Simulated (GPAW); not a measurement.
# Near-edge structure at the Cl K edge of RbCl (Pm-3m), part 3 of 3

How does the Cl K edge of RbCl (Pm-3m) move when the bonds are compressed or stretched?

GPAW 26.7.0; X-ray absorption from dipole matrix elements to empty bands, plane-wave PAW LDA.

So far. Step 4 (Spectrum with FCH, Cl atom 2): The hole costs E(hole) − E(ground) = 2819.99 eV, and the lowest empty level of the hole cell on the spectrum's mesh lies at 6.93 eV, which puts the zero at 2826.92 eV. One term is added: -17.80 eV, since the hole is spin-paired here and a spin-polarised one costs that much less in the free atom (computed apart). The photon energy is then 2809.12 eV.

**8. Spectrum with FCH, Cl atom 2**

Shorter bonds are expected to push antibonding states and scattering resonances up, and longer ones down; the cell is scaled to test that.

Changed against the first core-hole run: volume scale from 1 to 0.97.

Input file xas.py:

```python
import numpy as np
from ase import Atoms
from ase.parallel import parprint, paropen
from gpaw import GPAW, PW, FermiDirac, Mixer, MixerDif, setup_paths
from gpaw.test import gen
setup_paths.insert(0, '.')
gen('Cl', name='fch1s', xcname='LDA', corehole=(1, 0, 1), write_xml=True)
from gpaw.mpi import world
world.barrier()

atoms = Atoms('Rb4Cl4',
    cell=[[3.70221964, 3.70221964, 3.70221964],
     [-3.70221964, 3.70221964, -3.70221964],
     [-3.70221964, -3.70221964, 3.70221964]],
    scaled_positions=[[0, 0, 0],
     [0, 0.5, 0.5],
     [0.5, 0, 0.5],
     [0.5, 0.5, 0],
     [0.5, 0, 0],
     [0.5, 0.5, 0.5],
     [0, 0, 0.5],
     [0, 0.5, 0]],
    pbc=True)
atoms.calc = calc = GPAW(legacy_gpaw=True, mode=PW(430), xc='LDA', setups={4: 'fch1s'},
    kpts={'size': (4, 4, 4), 'gamma': True}, occupations=FermiDirac(0.02),
    charge=0, mixer=Mixer(0.1, 5, 50), maxiter=150,
    convergence={'density': 0.0001}, txt='scf.txt')
energy = atoms.get_potential_energy() + calc.get_reference_energy()
ef = calc.get_fermi_level()
out = dict(energy=energy, fermi=ef, forces=atoms.get_forces().tolist())
parprint(f'all-electron energy {energy:.4f} eV, Fermi level {ef:.4f} eV')
ev = np.array([[calc.get_eigenvalues(k, s) for k in range(len(calc.get_ibz_k_points()))] for s in range(calc.get_number_of_spins())])
out['homo'], out['lumo'], out['counts'] = ev[ev < ef].max(), ev[ev > ef].min(), sorted(set((ev < ef).sum((0, 2)).tolist()))
out['filled'] = (ev[:, 0] < ef).sum(1).tolist()

from ase.units import Ha
from gpaw.xas import dipole_matrix_elements
nb = int(calc.get_number_of_electrons() / 2) + 123
top, nb = nb, nb + 8 + nb // 12
nscf = calc.fixed_density(kpts={'size': (5, 5, 5), 'gamma': True}, nbands=nb,
    convergence={'bands': top, 'eigenstates': 1e-5}, maxiter=60, txt='nscf.txt')
cell = atoms.cell.array
ops = [cell.T @ U.T @ np.linalg.inv(cell.T) for U in nscf.wfs.kd.symmetry.op_scc]
filled = [32]  # bands filled in the ground state, by spin
E = np.arange(-6, 34, 0.1)
fwhm = np.interp(E, [4, 25], [0.9, 3.5])
Y, X, zero, highest = 0, 0, 1e9, 1e9
for spin in range(nscf.get_number_of_spins()):
    wfs = nscf.wfs
    A = dipole_matrix_elements(wfs.setups[4])
    eps = np.zeros((wfs.kd.nibzkpts, nb))
    d = np.zeros((3, A.shape[1], wfs.kd.nibzkpts, nb), complex)
    for kpt in wfs.kpt_u:
        if kpt.s == spin and 4 in kpt.P_ani:
            eps[kpt.k] = kpt.eps_n * Ha
            d[:, :, kpt.k] = (kpt.weight * wfs.nspins / 2) ** 0.5 * np.inner(A, kpt.P_ani[4])
    world.sum(eps)
    world.sum(d)
    T = np.einsum('amkn,bmkn->abkn', d, d.conj()).real
    T = sum(np.einsum('ai,ijkn,bj->abkn', R, T, R) for R in ops) / len(ops)
    empty = np.ones_like(eps, bool) & (np.arange(nb) >= filled[spin])
    zero, highest = min(zero, eps[empty].min()), min(highest, eps[:, top - 1].min())
    lines = [(eps, T, empty)] if spin == 0 else lines + [(eps, T, empty)]
for eps, T, empty in lines:
    f = np.einsum('aakn->akn', T).reshape(3, -1)
    x = eps.ravel() - zero
    w = np.interp(x, E, fwhm) / 2.35482
    g = np.exp(-0.5 * ((E[:, None] - x) / w) ** 2) / (w * (2 * np.pi) ** 0.5)
    Y = Y + (f * empty.ravel()) @ g.T
    X = X + (f * ~empty.ravel()) @ g.T
out.update(E=E.round(2).tolist(), xas=Y.tolist(), xes=X.tolist(), zero=zero, valid=highest - zero, nk=len(eps), nb=nb)
for i in range(0, len(E), 10):
    parprint(f'{E[i]:7.2f}', *(f'{v:10.3e}' for v in Y[:, i]))
import json
with paropen('out.json', 'w') as f:
    json.dump(out, f)
```

The run is started by

```sh
> OMP_NUM_THREADS=1 mpirun -n 2 gpaw python xas.py
```

Numbers of over 12 decimals in the logs are rounded to 6 here.

What it wrote:

```text
Input parameters:
  convergence: {density: 0.0001}
  kpts: {gamma: True,
         size: (4, 4, 4)}
  maxiter: 150
  mixer: {backend: pulay,
          beta: 0.1,
          method: separate,
          nmaxold: 5,
          weight: 50}
  mode: {ecut: 430.0,
         name: pw}
  occupations: {fixmagmom: False,
                name: fermi-dirac,
                width: 0.02}
  setups: {4: fch1s}

Initialize ...

[...]
*p    :     0.179039
*d    :     0.000000
--------------------------------

Diagonalizing with gridspacing h=0.050

state   all-electron     PAW
-------------------------------
3s:      -1.303438    -1.304343
3p:      -0.820961    -0.822054
*d:                   -0.151956
*f:                   -0.015229
-------------------------------
all-electron energy -371312.5687 eV, Fermi level 4.6522 eV
[...]
32.00  1.375e-06  1.375e-06  1.375e-06
  33.00  1.504e-06  1.504e-06  1.504e-06
[key lines of the parts left out:]
Converged after 13 iterations.
Dipole moment: (0.000000, 0.000000, 0.000000) |e|*Ang
Free energy:    -45.092253
Fermi level: 4.65219
```

Run time: 2.8 min. Hardware: 2 MPI ranks of Arm Neoverse V1, shared host; peak memory 0.41 GiB; 5.5 min of CPU time.

```
E (eV)  first run  this run
  -2.0       0.00      0.00
  -1.0       0.00      0.00
   0.0       0.01      0.02
   1.0       0.21      0.26
   2.0       1.26      1.26
   3.0       1.71      1.65
   4.0       1.72      1.86
   5.0       2.11      2.02
   6.0       1.62      1.53
   7.0       0.64      0.78
   8.0       0.35      0.42
   9.0       0.61      0.50
  10.0       0.67      0.68
  11.0       0.46      0.55
  12.0       0.60      0.58
  13.0       0.83      0.78
  14.0       0.90      0.90
  15.0       0.94      0.96
  16.0       0.98      0.97
  17.0       1.15      1.06
  18.0       1.37      1.27
  19.0       1.35      1.36
  20.0       1.13      1.21
  21.0       0.94      0.98
  22.0       0.82      0.82
  23.0       0.84      0.82
  24.0       0.99      0.94
  25.0       1.13      1.07
  26.0       1.15      1.15
  27.0       1.08      1.15
  28.0       0.95      1.05
```

This run also has another mesh (5×5×5 against 4×4×4), so the 7 % r.m.s. difference can't be laid on the changed setting alone. The highest intensity below 16 eV goes from 4.8 eV (2.13) to 5.3 eV (2.11).

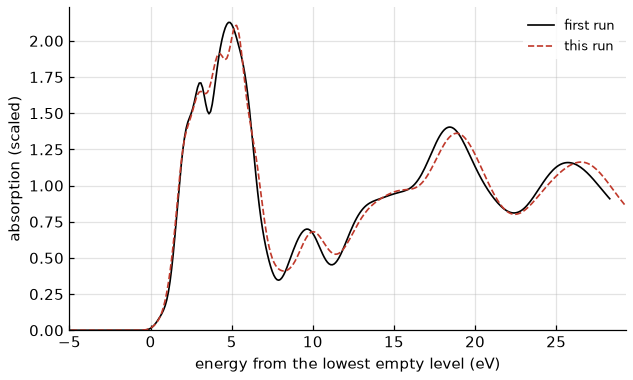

The effect of the change (volume scale from 1 to 0.97).

The photon energy of the zero moves by +0.14 eV.

**9. Reference energy of the supercell**

The cell changes for the next run, so it gets a reference energy of its own.

The cell differs from the one that the last finished run ended in (a 6.412 → 6.605 Å, b 6.412 → 6.605 Å, c 6.412 → 6.605 Å).

Input file scf.py:

```python
import numpy as np
from ase import Atoms
from ase.parallel import parprint, paropen
from gpaw import GPAW, PW, FermiDirac, Mixer, MixerDif, setup_paths
from gpaw.test import gen
setup_paths.insert(0, '.')
gen('Cl', name='nch1s', xcname='LDA', corehole=(1, 0, 0), write_xml=True)
from gpaw.mpi import world
world.barrier()

atoms = Atoms('Rb4Cl4',
    cell=[[3.81335196, 3.81335196, 3.81335196],
     [-3.81335196, 3.81335196, -3.81335196],
     [-3.81335196, -3.81335196, 3.81335196]],
    scaled_positions=[[0, 0, 0],
     [0, 0.5, 0.5],
     [0.5, 0, 0.5],
     [0.5, 0.5, 0],
     [0.5, 0, 0],
     [0.5, 0.5, 0.5],
     [0, 0, 0.5],
     [0, 0.5, 0]],
    pbc=True)
atoms.calc = calc = GPAW(legacy_gpaw=True, mode=PW(430), xc='LDA', setups={4: 'nch1s'},
    kpts={'size': (4, 4, 4), 'gamma': True}, occupations=FermiDirac(0.02),
    charge=0, mixer=Mixer(0.1, 5, 50), maxiter=150,
    convergence={'density': 0.0001}, txt='scf.txt')
energy = atoms.get_potential_energy() + calc.get_reference_energy()
ef = calc.get_fermi_level()
out = dict(energy=energy, fermi=ef, forces=atoms.get_forces().tolist())
parprint(f'all-electron energy {energy:.4f} eV, Fermi level {ef:.4f} eV')
ev = np.array([[calc.get_eigenvalues(k, s) for k in range(len(calc.get_ibz_k_points()))] for s in range(calc.get_number_of_spins())])
out['homo'], out['lumo'], out['counts'] = ev[ev < ef].max(), ev[ev > ef].min(), sorted(set((ev < ef).sum((0, 2)).tolist()))
out['filled'] = (ev[:, 0] < ef).sum(1).tolist()
import json
with paropen('out.json', 'w') as f:
    json.dump(out, f)
```

The run is started by

```sh
> OMP_NUM_THREADS=1 mpirun -n 2 gpaw python scf.py
```

What it wrote:

```text
Input parameters:
  convergence: {density: 0.0001}
  kpts: {gamma: True,
         size: (4, 4, 4)}
  maxiter: 150
  mixer: {backend: pulay,
          beta: 0.1,
          method: separate,
          nmaxold: 5,
          weight: 50}
  mode: {ecut: 430.0,
         name: pw}
  occupations: {fixmagmom: False,
                name: fermi-dirac,
                width: 0.02}
  setups: {4: nch1s}

Initialize ...

[...]
3s(2) :    -0.760282     1.143215
*s    :     0.239718
3p(5) :    -0.319739     1.008389
*p    :     0.680261
*d    :     0.000000
--------------------------------

Diagonalizing with gridspacing h=0.050

state   all-electron     PAW
-------------------------------
3s:      -0.760282    -0.760987
3p:      -0.319739    -0.320416
*d:                    0.046341
*f:                    0.076040
-------------------------------
all-electron energy -374132.4102 eV, Fermi level 3.6145 eV
[key lines of the parts left out:]
Converged after 13 iterations.
Dipole moment: (0.000000, 0.000000, 0.000000) |e|*Ang
Free energy:    -28.864865
Fermi level: 3.61453
```

The job ended after 20 s (2 MPI ranks; peak memory 0.24 GiB; 40 s of CPU time).

Reference energy: -374132.410 eV with the cores included.

**10. Spectrum with FCH, Cl atom 2**

Shorter bonds are expected to push antibonding states and scattering resonances up, and longer ones down; the cell is scaled to test that.

Changed against the first core-hole run: volume scale from 1 to 1.06.

xas.py, as its differences from that of step 8:

```diff
@@ -11,5 +11,5 @@
 atoms = Atoms('Rb4Cl4',
-    cell=[[3.70221964, 3.70221964, 3.70221964],
-     [-3.70221964, 3.70221964, -3.70221964],
-     [-3.70221964, -3.70221964, 3.70221964]],
+    cell=[[3.81335196, 3.81335196, 3.81335196],
+     [-3.81335196, 3.81335196, -3.81335196],
+     [-3.81335196, -3.81335196, 3.81335196]],
     scaled_positions=[[0, 0, 0],
@@ -37,5 +37,5 @@
 from gpaw.xas import dipole_matrix_elements
-nb = int(calc.get_number_of_electrons() / 2) + 123
+nb = int(calc.get_number_of_electrons() / 2) + 135
 top, nb = nb, nb + 8 + nb // 12
-nscf = calc.fixed_density(kpts={'size': (5, 5, 5), 'gamma': True}, nbands=nb,
+nscf = calc.fixed_density(kpts={'size': (4, 4, 4), 'gamma': True}, nbands=nb,
     convergence={'bands': top, 'eigenstates': 1e-5}, maxiter=60, txt='nscf.txt')
```

The run is started by

```sh
> OMP_NUM_THREADS=1 mpirun -n 2 gpaw python xas.py
```

What it wrote:

```text
Input parameters:
  convergence: {density: 0.0001}
  kpts: {gamma: True,
         size: (4, 4, 4)}
  maxiter: 150
  mixer: {backend: pulay,
          beta: 0.1,
          method: separate,
          nmaxold: 5,
          weight: 50}
  mode: {ecut: 430.0,
         name: pw}
  occupations: {fixmagmom: False,
                name: fermi-dirac,
                width: 0.02}
  setups: {4: fch1s}

Initialize ...

[...]
*p    :     0.179039
*d    :     0.000000
--------------------------------

Diagonalizing with gridspacing h=0.050

state   all-electron     PAW
-------------------------------
3s:      -1.303438    -1.304343
3p:      -0.820961    -0.822054
*d:                   -0.151956
*f:                   -0.015229
-------------------------------
all-electron energy -371311.9766 eV, Fermi level 3.7150 eV
[...]
32.00  1.722e-06  1.722e-06  1.722e-06
  33.00  1.881e-06  1.881e-06  1.881e-06
[key lines of the parts left out:]
Converged after 14 iterations.
Dipole moment: (0.000000, 0.000000, 0.000000) |e|*Ang
Free energy:    -44.500178
Fermi level: 3.71498
```

The job ended after 2.5 min (2 MPI ranks; peak memory 0.4 GiB).

| E (eV) | first run | this run |
| --- | --- | --- |
| -2.0 | 0.00 | 0.00 |
| -1.0 | 0.00 | 0.00 |
| 0.0 | 0.01 | 0.01 |
| 1.0 | 0.21 | 0.17 |
| 2.0 | 1.26 | 1.17 |
| 3.0 | 1.71 | 1.71 |
| 4.0 | 1.72 | 1.63 |
| 5.0 | 2.11 | 2.19 |
| 6.0 | 1.62 | 1.53 |
| 7.0 | 0.64 | 0.48 |
| 8.0 | 0.35 | 0.32 |
| 9.0 | 0.61 | 0.66 |
| 10.0 | 0.67 | 0.64 |
| 11.0 | 0.46 | 0.44 |
| 12.0 | 0.60 | 0.63 |
| 13.0 | 0.83 | 0.80 |
| 14.0 | 0.90 | 0.92 |
| 15.0 | 0.94 | 1.01 |
| 16.0 | 0.98 | 1.09 |
| 17.0 | 1.15 | 1.32 |
| 18.0 | 1.37 | 1.45 |
| 19.0 | 1.35 | 1.27 |
| 20.0 | 1.13 | 1.03 |
| 21.0 | 0.94 | 0.87 |
| 22.0 | 0.82 | 0.84 |
| 23.0 | 0.84 | 0.95 |
| 24.0 | 0.99 | 1.09 |
| 25.0 | 1.13 | 1.13 |
| 26.0 | 1.15 | 1.07 |
| 27.0 | 1.08 | 0.96 |
| 28.0 | 0.95 | 0.85 |

Against the first run the r.m.s. difference is 8 %. The highest intensity below 16 eV goes from 4.8 eV (2.13) to 4.9 eV (2.20).

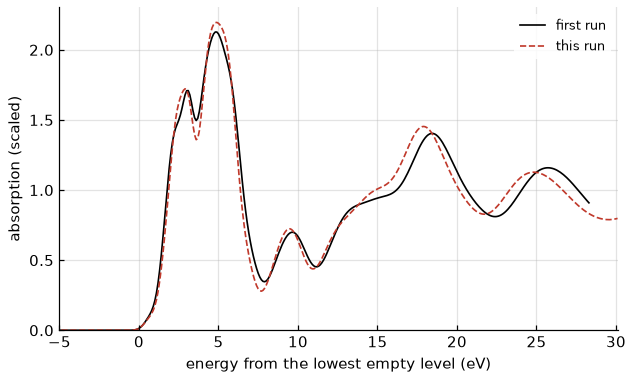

The effect of the change (volume scale from 1 to 1.06).

The photon energy of the zero moves by -0.27 eV.

**11. The volumes side by side**

| volume | nearest distance (Å) | shift of the zero (eV) | maximum 1 (eV above own zero) | maximum 2 (eV above own zero) | maximum 3 (eV above own zero) |
| --- | --- | --- | --- | --- | --- |
| 0.94 | 3.173 | +0.30 | 5.3 | 10.1 | 19.2 |
| 0.97 | 3.206 | +0.14 | 5.3 | 10.0 | 18.9 |
| 1 | 3.239 | +0.00 | 4.8 | 9.6 | 18.4 |
| 1.06 | 3.302 | -0.27 | 4.9 | 9.5 | 17.9 |

The curves, each shifted by its zero's change so that they share one photon-energy axis, counted from the zero at V × 1:

```
E (eV)  V × 0.94  V × 0.97  V × 1  V × 1.06
  -2.0      0.00      0.00   0.00      0.00
  -1.0      0.00      0.00   0.00      0.00
   0.0      0.00      0.01   0.01      0.04
   1.0      0.15      0.19   0.21      0.32
   2.0      1.02      1.13   1.26      1.47
   3.0      1.52      1.62   1.71      1.57
   4.0      1.81      1.79   1.72      1.94
   5.0      1.77      1.94   2.11      2.14
   6.0      1.83      1.66   1.62      1.14
   7.0      1.12      0.90   0.64      0.36
   8.0      0.52      0.43   0.35      0.40
   9.0      0.44      0.47   0.61      0.71
  10.0      0.63      0.67   0.67      0.56
  11.0      0.62      0.58   0.46      0.47
  12.0      0.55      0.56   0.60      0.69
  13.0      0.71      0.75   0.83      0.83
  14.0      0.88      0.88   0.90      0.95
  15.0      0.93      0.95   0.94      1.02
  16.0      0.95      0.97   0.98      1.14
  17.0      0.97      1.04   1.15      1.38
  18.0      1.12      1.24   1.37      1.43
  19.0      1.31      1.36   1.35      1.20
  20.0      1.31      1.25   1.13      0.98
  21.0      1.11      1.01   0.94      0.84
  22.0      0.89      0.83   0.82      0.85
  23.0      0.79      0.81   0.84      0.99
  24.0      0.85      0.92   0.99      1.11
  25.0      0.98      1.05   1.13      1.12
  26.0      1.10      1.14   1.15      1.04
  27.0      1.18      1.16   1.08      0.93
  28.0      1.15      1.07   0.95      0.83
```

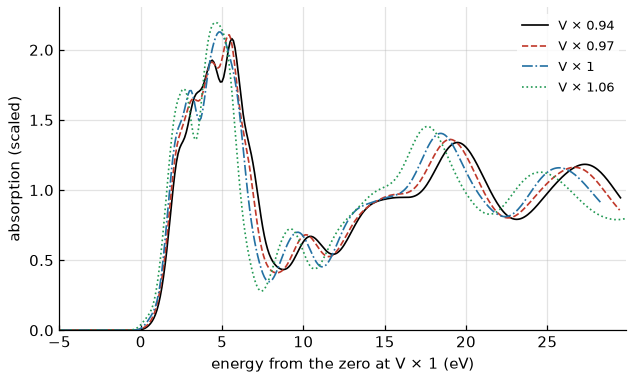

The edge at each volume, on one photon-energy scale.

**12. Summary of results**

```json
{
  "absorber and edge": "Cl K, atom 2 of the ground-state input (counted from 1)",
  "surroundings": "8 Rb at 3.24 Å (cubic, site symmetry m-3m)",
  "highest intensity below 16 eV": "4.8 eV above the zero, height 2.13",
  "photon energy of the zero, with the added terms": "2809.1 eV (raw 2826.9 eV; LDA puts this hole about 10 eV below PBE, itself good to a few eV)"
}
```

From V × 0.94 to V × 1.06 the nearest distance grows by 0.130 Å and the zero moves by -0.56 eV. Above their own zero, the maxima move from 5.3 to 4.9 eV, from 10.1 to 9.5 eV and from 19.2 to 17.9 eV. The one highest in energy moves most, in the direction that the rule ΔE·R² ≈ constant for scattering resonances gives. The meshes differ between volumes, which adds to the changes. The Cl K edge of atom 2, with 8 Rb at 3.24 Å (cubic, site symmetry m-3m), has its highest intensity of the first 16 eV at 4.8 eV above the zero, near 2814 eV in photon energy (LDA puts this hole about 10 eV below PBE, itself good to a few eV), 2.1 times the mean level of the first 20 eV (Gaussian full width 0.9 eV up to 4 eV, rising linearly to 3.5 eV at 25 eV). The mesh is coarse (0.30 Å⁻¹ between points), so small maxima may be mesh ripples. Lifetime broadening is put in by hand, and intensities beyond about 20 eV depend on it and on the partial waves. The structure is a published determination, not relaxed.

[Banner, clock and machine lines of the logs are left out without a mark of their own.]

[Logs are printed without paths, hosts, clocks, repeated set-up lines and the standing remarks that a program may print on its own settings, such as how far it seeks lower states.]

[Hosts, paths, dates, database ids (printed as entryN), source tags and the programs' standing remarks are cut or masked in the printed files.]

[Lists of maxima count a maximum above −3 eV only where it reaches 4 % of the highest in the window and stands out from its surroundings by 2 % of it (1.5 % where it reaches 55 %); shoulders and weaker maxima are passed over, and of the rest the first, up to two pre-edge ones and the few strongest are named.]
